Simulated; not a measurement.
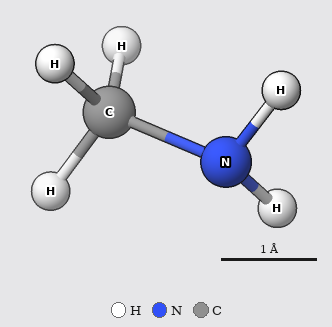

Fig. 1: The structure (ball-and-stick view, seen at a tilt). Bond lengths as drawn: C–H 1.09 to 1.10 Å, C–N 1.45 Å and H–N 1.01 Å.

Run report: CH₅N, single-point calculation

- system: CH₅N
- method: RKS B97M-V/def2-TZVPP

The geometry comes from this level: PBE0-D4/def2-TZVP.

## Input
```yaml
crystal:
  periodic: [false, false, false]
  atoms:
    - {symbol: H, position_ang: [0.520200, 0.969707, -1.265675]}
    - {symbol: N, position_ang: [0.842953, 0.209172, -0.681451]}
    - {symbol: C, position_ang: [0.368225, -1.065547, -1.192476]}
    - {symbol: H, position_ang: [1.854206, 0.242864, -0.692040]}
    - {symbol: H, position_ang: [0.718773, -1.869885, -0.541740]}
    - {symbol: H, position_ang: [-0.723562, -1.084507, -1.161592]}
    - {symbol: H, position_ang: [0.678481, -1.306512, -2.219836]}
basis:
  gaussian: {orbitals: def2-TZVPP}
hamiltonian: {xc: {name: B97M-V}}
```

Machine: 4 threads of Intel Xeon @ 2.50GHz, 180 GiB of memory available, shared host.

Launched with:
```bash
dft run in.yaml --threads 4 --pin off --events-out ev --progress --plain --max-ram 9574MiB
```

## What the program printed
```
Functional definition: B97M-V
  name "B97M-V"
  cite "Mardirossian & Head-Gordon, J. Chem. Phys. 142, 074111 (2015) doi:10.1063/1.4907719"
  cite "Becke, J. Chem. Phys. 107, 8554 (1997) doi:10.1063/1.475007"
  cite "Vydrov & Van Voorhis, J. Chem. Phys. 133, 244103 (2010) doi:10.1063/1.3521275"
  # Of w^i u^j: cxij and so on, Table III.
  parameter cx00 = 1.000
  parameter cx01 = 1.308
  parameter cx02 = 1.901
  parameter cx10 = 0.416
  parameter cx11 = 3.070
  parameter css00 = 1.000
  parameter css02 = -1.855
  parameter css10 = -5.668
  parameter css32 = -20.497
  parameter css42 = -20.364
  parameter cos00 = 1.000
  parameter cos01 = 1.573
  parameter cos03 = -6.298
  parameter cos10 = 2.535
  parameter cos32 = -6.427
  parameter b = 6.0
  parameter c = 0.01
  gx(w, u) = cx00 + cx01*u + cx02*u^2 + (cx10 + cx11*u)*w
  gss(w, u) = css00 + css02*u^2 + css10*w + (css32*w^3 + css42*w^4)*u^2
  gos(w, u) = cos00 + cos01*u + cos03*u^3 + cos10*w + cos32*w^3*u^2
  exchange = spin_sum(e_x_unif_s*gx(b97_w, b97_u_x))
  correlation = spin_sum(e_c_pw_mod_same_spin*gss(b97_w, b97_u_same))
      + integral(e_c_pw_mod_opposite_spin*gos(b97_w_opposite, b97_u_opposite)) + vv10(b, c)
630 factors; their error is unknown
mean field evaluation 1: about -2601.5880 eV, gradient 5.9e1 eV
mean field evaluation 2: about -2591.1126 eV, gradient 8.7e1 eV
mean field evaluation 4: about -2609.1234 eV, gradient 4.4e0 eV
mean field evaluation 8: about -2609.1676 eV, gradient 2.0e-2 eV
mean field evaluation 16: about -2609.1506 eV, gradient 4.8e-5 eV
mean field -2609.15058508 eV, -95.8845154557 hartree, gradient 5.1e-5 eV, S^2 0.000000; 0 other end points of the search recorded, 0 dependent functions left out
reference -2609.15062978 eV, -95.8845170987 hartree; 9, 9 occupied and 123, 123 virtual orbitals, 630 factors
Total energy: -2609.15062978 eV, -95.8845170987 hartree
```

## Key numbers

- outcome: converged
- total energy: −2609.1506 eV
- SCF solution under orbital rotations: stable
- wall time: 3.1 s (CPU time 10 s)
- peak memory: 0.51 GiB
